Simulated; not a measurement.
# Atoms in BiPt

BiPt, hexagonal, space group P6₃/mmc (No. 194); a = 4.359 Å and c = 5.496 Å. The picture shows the structure after relaxing cell and atoms with PBEsol.

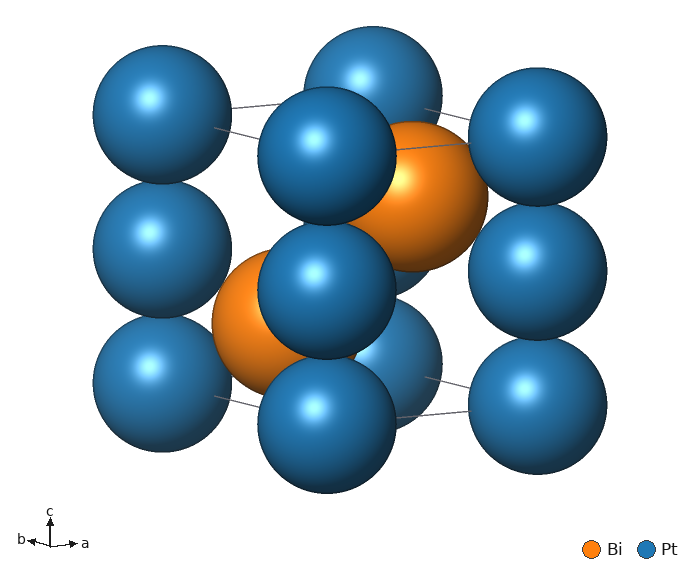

Balls are drawn so that nearest neighbours touch.

Each Bi has six Pt neighbours, 2.87 Å away. Around each Pt lie six Bi and two Pt, 2.75–2.87 Å away.

With 2 formula units in a cell of 90.5 Å³ the density is 14.84 g/cm³. Whether BiPt takes this structure at room conditions isn't tested here.

Run time: 38 s on 4 threads of Intel Xeon at 2.70GHz, shared host (cell relaxation, PBEsol, BiPt, 4 atoms, k-mesh 15×15×10, cutoff 420 eV).
